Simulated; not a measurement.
# HCl: density of states around the gap, and what it means for S

HCl, tetragonal, space group I4mm (No. 107); a = 3.915 Å and c = 5.300 Å. The bands were computed in the unnamed code with r²SCAN on 16 × 16 × 16 k-points. The Boltzmann equation is solved for rigid bands with a constant relaxation time τ. The cell was relaxed with PBEsol.

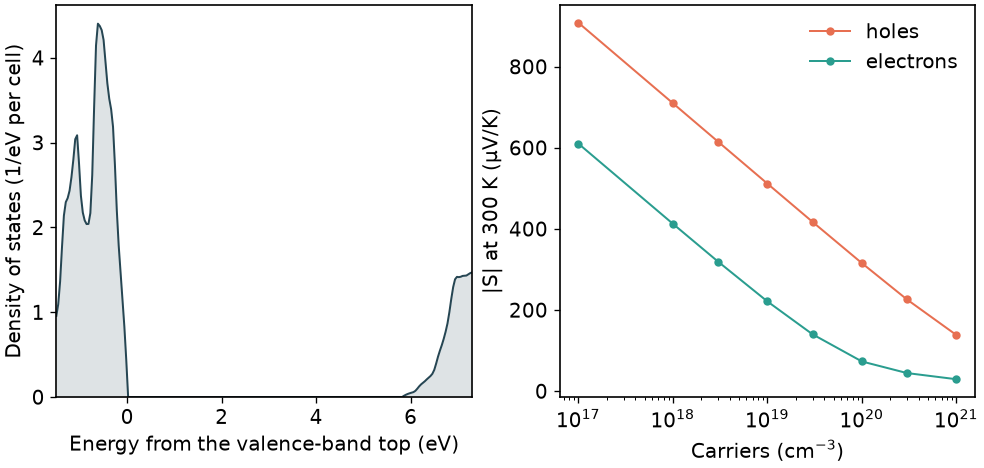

The computed gap is 5.83 eV; gaps from r²SCAN are as a rule too small. Within 0.3 eV of the edges of the gap the cell has 0.49 states below and 0.014 above, both spins counted. Where an edge holds more states, the same number of carriers leaves the Fermi level further out of the band, so |S| is larger for holes: 316 against 73 µV/K for electrons at 10²⁰ cm⁻³. A crystal with so wide a gap can hardly be doped like this; the curves show what its bands alone would give. Whether HCl takes this structure at room conditions isn't tested here.

Wall times in the study that this comes from, which may hold more runs than are used here (unnamed code, r2SCAN, HCl, 2 atoms, k-mesh 8×8×8, cutoff 500 eV), all on 2 threads of Arm Neoverse V2, shared host:

| run | dense mesh | wall time |
| --- | --- | --- |
| SCF | – | 4.3 s |
| SCF, dense-mesh levels and bands, from a saved state | 16×16×16 | 20 s |
| SCF and states at listed k-points, from a saved state | – | 9 s |
